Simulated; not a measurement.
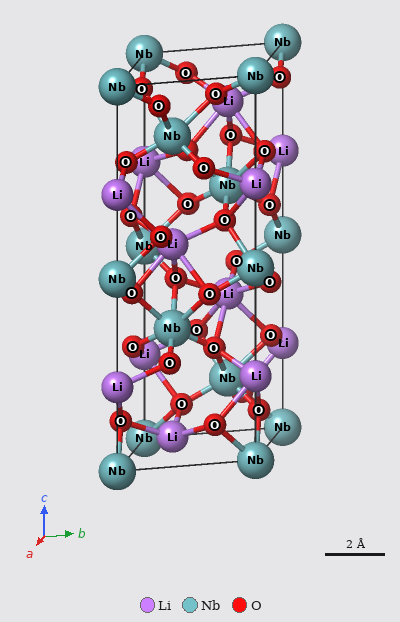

Figure 1. The input geometry (ball-and-stick view of the cell 3 times as large as that of the calculation, set on its symmetry axes, seen slightly off an axis).

# Single-point calculation, with input and output: LiNbO₃

- system: LiNbO₃ (R3c, 10 atoms in the cell)
- method: DFT PBE, scalar-relativistic, plane waves, PAW, PAW set soft_1, no spin polarisation

The structure derives from an entry of the Crystallography Open Database. Figures and captions count atoms from 1; the log counts them from 0 in places.

**Input**
```yaml
crystal:
  lattice:
    - [2.5239166453, 1.4571839546, 4.5439168574]
    - [-2.5239166453, 1.4571839546, 4.5439168574]
    - [0.0, -2.9143679092, 4.5439168574]
  atoms:
    - { symbol: Li, position: [0.2815913687, 0.2815913687, 0.2815913687] }
    - { symbol: Li, position: [0.7815913687, 0.7815913687, 0.7815913687] }
    - { symbol: Nb, position: [0.0004900497, 0.0004900497, 0.0004900497] }
    - { symbol: Nb, position: [0.5004900497, 0.5004900497, 0.5004900497] }
    - { symbol: O, position: [0.1104619503, 0.3580262714, 0.7211003599] }
    - { symbol: O, position: [0.7211003599, 0.1104619503, 0.3580262714] }
    - { symbol: O, position: [0.3580262714, 0.7211003599, 0.1104619503] }
    - { symbol: O, position: [0.2211003599, 0.8580262714, 0.6104619503] }
    - { symbol: O, position: [0.8580262714, 0.6104619503, 0.2211003599] }
    - { symbol: O, position: [0.6104619503, 0.2211003599, 0.8580262714] }
basis:
  ecutwfc: 520.0
kpoints:
  mp_grid: { grid: [6, 6, 6] }
hamiltonian:
  xc: pbe
  pseudopotentials: { kind: paw, paw: { folder: soft_1 } }
scf:
  occupations: { method: gaussian, width: 0.05 }
output:
  forces: true
  stress: true
  eigenvalues: true
  write_density: true
  write_potential: true
  elf: true
  volumetric_format: npy
```

Run as:
```bash
dft run input.yaml --threads 4 --pin off --max-ram 8192MiB --backend cpu --events-out ev --progress --plain --runs-dir out
```

**What the program printed**
```
Engine: dft, aarch64-unknown-linux-gnu
Pseudopotentials: kind: paw
Pseudopotential: Li, paw, valence charge 3, recommended cutoff 420 eV (normal), [file]
Pseudopotential: Nb, paw, valence charge 13, recommended cutoff 420 eV (normal), [file]
Pseudopotential: O, paw, valence charge 6, recommended cutoff 420 eV (normal), [file]
Functional definition: PBE
  parameter kappa = 0.804
  parameter beta = 0.06672455060314922
  exchange = pbe_x(kappa = kappa, mu = beta*pi^2/3)
  correlation = pbe_c(beta = beta)
Crystal: 10 atoms, lattice volume = 100.270 Å³
Basis set: ecut = 520 eV, 2681 PW (Γ), exchange–correlation on 90×90×90 points (8 copies of the dense FFT grid, shifted against one another)
Bands: 44, of which v1, the nominal top of the filled ones, is band 34 counted from 1 (33 counted from 0)
Symmetry: 6 space group operations
Space group: R3c (ITA 161), of the structure as read, at distance tolerance 4.6e-5 Å
k-points: 32 of 216 (time reversal used)
Non-local potential: Li, projectors of the file, l = 0: 3, l = 1: 2, l = 2: 1
Non-local potential: Nb, projectors of the file, l = 0: 3, l = 1: 2, l = 2: 2, l = 3: 1
Non-local potential: O, projectors of the file, l = 0: 2, l = 1: 2, l = 2: 1
PAW form: soft (Blöchl's): semilocal exchange-correlation on the pseudo side does not see the compensation charge
PAW one-centre angular grid: Li, 110 points (default); XC on 96 Gauss nodes
PAW one-centre angular grid: Nb, 590 points (default); XC on 64 Gauss nodes
PAW one-centre angular grid: O, 110 points (default); XC on 64 Gauss nodes
Initial density: superposition of atomic densities (chi_scale 0.1, normalization cell, long waves kept (reshape's long-wave potential 0.00 eV rms))
Initial wavefunctions: pseudopotential atomic-orbital guess
Functional: x = pbe(κ = 0.804, μ = 0.2195149727645171), c = pbe(β = 0.06672455060314922)
SCF iter   1: F=—  HF=-12930.973468 eV  |F-HF|=—  |Δ(HF+E_count)|=         —  Δρ=1.03e-1  dr2=1.01e1  ethr=3.10e-3  ⟨swp⟩=6.2  Hψ=5714  notcnv=0
preconditioner: auto → Resta (q_TF=auto, 2.557 Å⁻¹)  ε∞=3.6  [insulator: Δε(μ)=5.329 eV  Ē_g=17.825 eV  σ=0.050 eV  W_gap=1.00  n_scr=26 (ndim 8)  ℏωp=28.7 eV  f_vac=0.000  D(μ)=0.00/eV (n_scr^D=0)  ε∞_Penn≈3.6]
SCF iter   2: F=—  HF=-12929.323120 eV  |F-HF|=—  |Δ(HF+E_count)|=    1.65e0  Δρ=4.51e-2  dr2=1.93e0  ethr=3.10e-3  ⟨swp⟩=2.0  Hψ=2589  notcnv=0  defer=122
SCF iter   3: F=—  HF=-12929.071426 eV  |F-HF|=—  |Δ(HF+E_count)|=   2.52e-1  Δρ=1.01e-2  dr2=7.89e-2  ethr=2.84e-3  ⟨swp⟩=2.0  Hψ=2058  notcnv=0  defer=122
SCF iter   4: F=—  HF=-12929.080830 eV  |F-HF|=—  |Δ(HF+E_count)|=   9.40e-3  Δρ=1.39e-3  dr2=1.71e-3  ethr=1.16e-4  ⟨swp⟩=2.0  Hψ=2156  notcnv=0  defer=122
SCF iter   5: F=—  HF=-12929.082865 eV  |F-HF|=—  |Δ(HF+E_count)|=   2.03e-3  Δρ=2.74e-4  dr2=1.08e-4  ethr=2.52e-6  ⟨swp⟩=2.0  Hψ=2271  notcnv=0  defer=122
SCF iter   6: F=—  HF=-12929.082980 eV  |F-HF|=—  |Δ(HF+E_count)|=   1.15e-4  Δρ=6.16e-5  dr2=3.36e-6  ethr=1.58e-7  ⟨swp⟩=2.0  Hψ=2302  notcnv=0  defer=122
SCF iter   7: F=—  HF=-12929.083140 eV  |F-HF|=—  |Δ(HF+E_count)|=   1.61e-4  Δρ=1.15e-5  dr2=1.25e-7  ethr=4.94e-9  ⟨swp⟩=2.1  Hψ=2398  notcnv=0  defer=122
SCF iter   8: F=-12929.083140 eV  HF=-12929.083140 eV  |F-HF|=6.50e-9  |Δ(HF+E_count)|=   1.10e-7  Δρ=2.90e-6  dr2=8.43e-9  ethr=1.47e-10  ⟨swp⟩=15.2  Hψ=9647  notcnv=0
SCF 1 converged in 8 iterations: F = -12929.083140 eV  dr2 = 8.43e-9
  greatest PAW one-centre occupation: 1.000 electrons in one spin orbital (limit 2), on the Li atom at site 1 (counted from 0), in its partial waves of l = 0
```

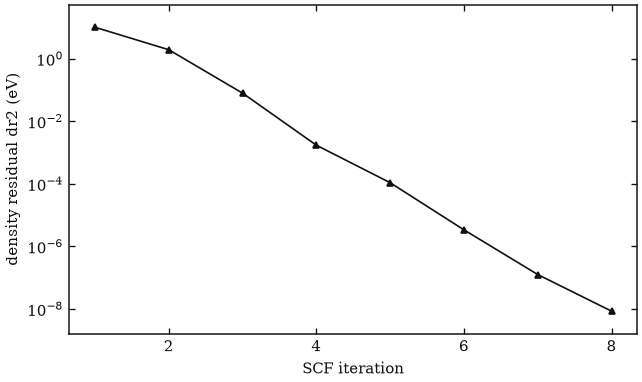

Figure 2. Convergence of the self-consistent field: density residual dr2 against the SCF iteration. The residual falls at every step.

```
SCF converged after 8 iterations
Free energy (F): -12929.083140 eV
Harris-Foulkes:  -12929.083140 eV  (|F-HF|=6.50e-9)
Internal energy: -12929.083140 eV  (E = F + TS)
E sigma→0 (E₀):  -12929.083140 eV
Fermi energy:    9.945775 eV
--- Per-component energies (eV) ---
  E_band       = -473.694244
  E_kinetic    = 1809.606957
  E_local      = -4092.632011  (includes V_loc(G=0)·N_el)
  E_nonlocal   = 455.442124
  E_hartree    = 1432.407654
  E_xc         = -785.749501
  E_vxc        = -981.224368  (∫ρ·V_xc dr)
  E_paw        = -7187.892281  (= ΣΔE_a)
  E_vpaw       = -529.704189  (= ΣTr[D̂ρ^β])
  E_aug_tail   = 0.001522  (compensation charges beyond the density's cutoff)
  E_ewald      = -4560.267603
  E_smearing   = -0.000000  (= −TS)
  E_closure    = 0.000000  (closes the sum)
  Σ components = -12929.083140   (vs F -12929.083140, Δ=0.00e0)
--- Forces (eV/Å), atoms counted from 1 ---
  atom   1  Li     0.00000000     0.00000000    -0.00005221
  atom   2  Li     0.00000000    -0.00000000    -0.00005221
  atom   3  Nb    -0.00000000    -0.00000000    -0.94260874
  atom   4  Nb    -0.00000000    -0.00000000    -0.94260874
  atom   5  O     -0.79795980     0.90131031     0.31422848
  atom   6  O     -0.38157772    -1.14170862     0.31422848
  atom   7  O      1.17953753     0.24039831     0.31422848
  atom   8  O     -1.17953753     0.24039831     0.31422848
  atom   9  O      0.79795980     0.90131031     0.31422848
  atom  10  O      0.38157772    -1.14170862     0.31422848
  max |Σ_I F_I| component: 4.90e-5 eV/Å
--- Stress (GPa, compression-positive) ---
       20.879972       0.000000       0.000000
       -0.000000      20.879972       0.000000
        0.000000       0.000000      17.795142
  P = ⅓ Tr σ = 19.8517 GPa (198.517 kbar)
--- Band table (eV; the first three rows and the last of 32) ---
  k-point 0: bands = ["-45.8099", "-45.7899", "-34.5175", "-34.5140", "-22.2935", "-22.2935", "-22.1733", "-22.0896", "-22.0896", "-21.9296", "-9.1420", "-8.4579", "-8.4579", "-7.3655", "-7.1063", "-7.1063", "3.3383", "3.3383", "3.4976", "3.5459", "3.5459", "4.7112", "5.8590", "5.9762", "5.9762", "6.6773", "6.9888", "6.9888", "7.1812", "7.2253", "7.2253", "7.5126", "7.9477", "7.9477", "11.9409", "11.9409", "12.4552", "13.6655", "13.6655", "13.7899", "15.6862", "16.4294", "16.4294", "18.6808"]
  k-point 1: bands = ["-45.8085", "-45.7912", "-34.5173", "-34.5142", "-22.2825", "-22.2808", "-22.1568", "-22.1056", "-22.1041", "-21.9460", "-9.0178", "-8.3842", "-8.3829", "-7.4520", "-7.2323", "-7.2129", "3.2285", "3.3316", "3.6157", "3.8901", "3.9021", "4.7635", "5.4932", "5.6331", "5.7300", "6.6636", "6.7747", "7.0573", "7.0987", "7.4199", "7.4377", "7.5578", "7.8036", "7.8694", "11.9868", "11.9970", "12.4556", "13.5110", "13.7936", "13.8082", "16.0138", "16.3773", "16.5223", "18.6147"]
  k-point 2: bands = ["-45.8048", "-45.7948", "-34.5167", "-34.5149", "-22.2502", "-22.2453", "-22.1477", "-22.1434", "-22.1121", "-21.9907", "-8.6763", "-8.1842", "-8.1754", "-7.7121", "-7.5410", "-7.4852", "3.3596", "3.5426", "3.9130", "4.4424", "4.4973", "4.7382", "4.8150", "5.1535", "5.4550", "6.0915", "6.5130", "6.8644", "7.3596", "7.4090", "7.4438", "7.6202", "7.7323", "7.8897", "12.0127", "12.2532", "12.8076", "13.1002", "13.6825", "13.7123", "16.5183", "16.7119", "17.0135", "18.4466"]
  k-point 31: bands = ["-45.7999", "-45.7999", "-34.5158", "-34.5158", "-22.1939", "-22.1939", "-22.1939", "-22.1939", "-22.0564", "-22.0564", "-8.3018", "-8.3018", "-7.8224", "-7.8224", "-7.8224", "-7.8224", "4.3524", "4.3524", "4.3524", "4.3524", "4.5276", "4.5276", "5.1728", "5.1728", "5.1728", "5.1728", "5.7222", "5.7222", "7.3516", "7.3516", "7.6273", "7.6273", "7.6273", "7.6273", "13.0536", "13.0536", "13.2858", "13.2858", "13.2858", "13.2858", "17.3782", "17.3782", "17.3782", "17.3782"]
```

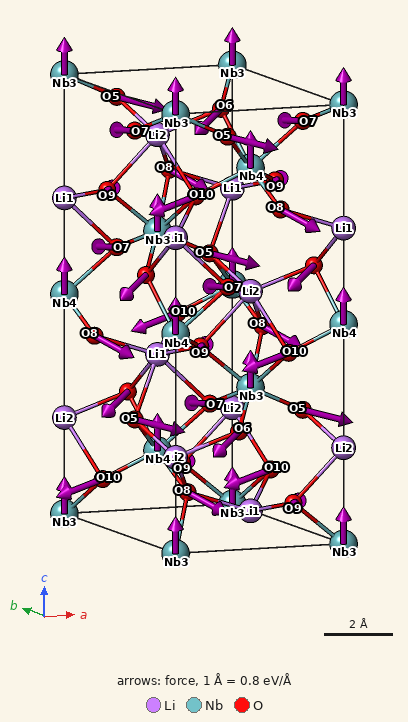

Figure 3. Forces on the atoms as pink arrows (ball-and-stick view of the cell 3 times as large as that of the calculation, set on its symmetry axes, seen at an oblique angle; atoms are numbered from 1 in the order of the input). The largest act on all 6 O atoms (1.24 eV/Å); Nb3, Nb4 (0.94 eV/Å). The geometry is not a stationary point of this energy.

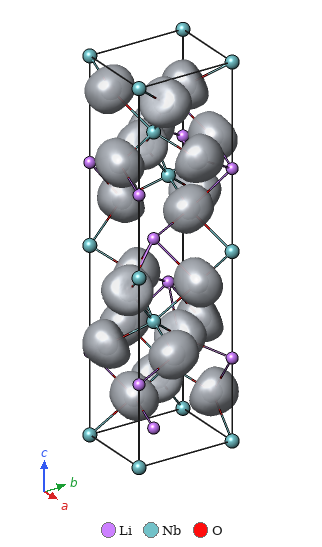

Figure 4. Isosurface of the ELF at 0.7 (grey), seen slightly off an axis. Core shells and regions of very low density are left out. Sticks mark near contacts. The outline is the cell set on symmetry axes. Profiles from the grid: Nb–O (1.83 Å): the ELF peaks at about 0.80 in the valence shell of O, 0.5 Å from its nucleus, and drops to about 0.30 between the two atoms. Li–O (2.03 Å): the ELF is about 0.55 at the midpoint. In a PAW calculation such maps are meaningful between the atoms, not at the nuclei.

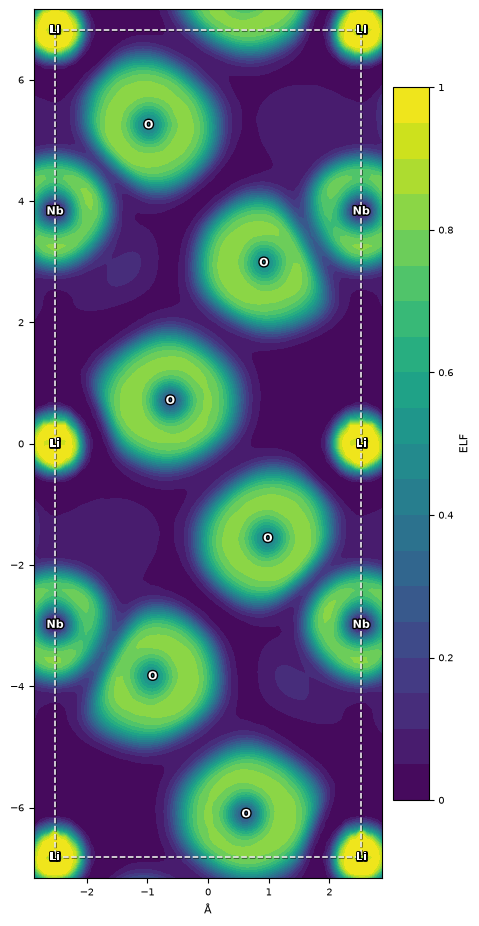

Figure 5. Electron localisation function on the (100) plane of the conventional cell. Atoms in the plane: Li, Nb and O. Nb–O (1.83 Å): the ELF peaks at about 0.80 in the valence shell of O, 0.5 Å from its nucleus, and drops to about 0.30 between the two atoms. Li–O (2.03 Å): the ELF is about 0.55 at the midpoint. Nb–O (2.10 Å): the ELF peaks at about 0.85 in the valence shell of O, 0.6 Å from its nucleus, and drops to about 0.20 between the two atoms. Li–O (2.20 Å): the ELF is about 0.45 at the midpoint, as expected for ionic bonding with no shared pair. The strong features right at Li and Nb lie inside the PAW spheres (semicore, d or f shells) and say nothing about bonding.

**Key numbers**

| quantity | value |
| --- | --- |
| outcome | converged |
| space group (tolerance 0.01 Å) | R3c (161) |
| electrons treated | 68 |
| free energy | −12929.0831 eV |
| Fermi energy | 9.946 eV |
| gap on the k-point mesh | 3.97 eV |
| pressure | 19.85 GPa |
| largest force (length of the vector) | 1.244 eV/Å |
| hardware | 4 threads of Arm Neoverse V1, 24 GiB of memory available, shared host |
| wall time | 6.6 s (CPU time 26 s) |
| peak memory | 0.53 GiB |

**Remarks**

The cell is under a pressure of 19.9 GPa at this level, so it is not at its equilibrium volume.
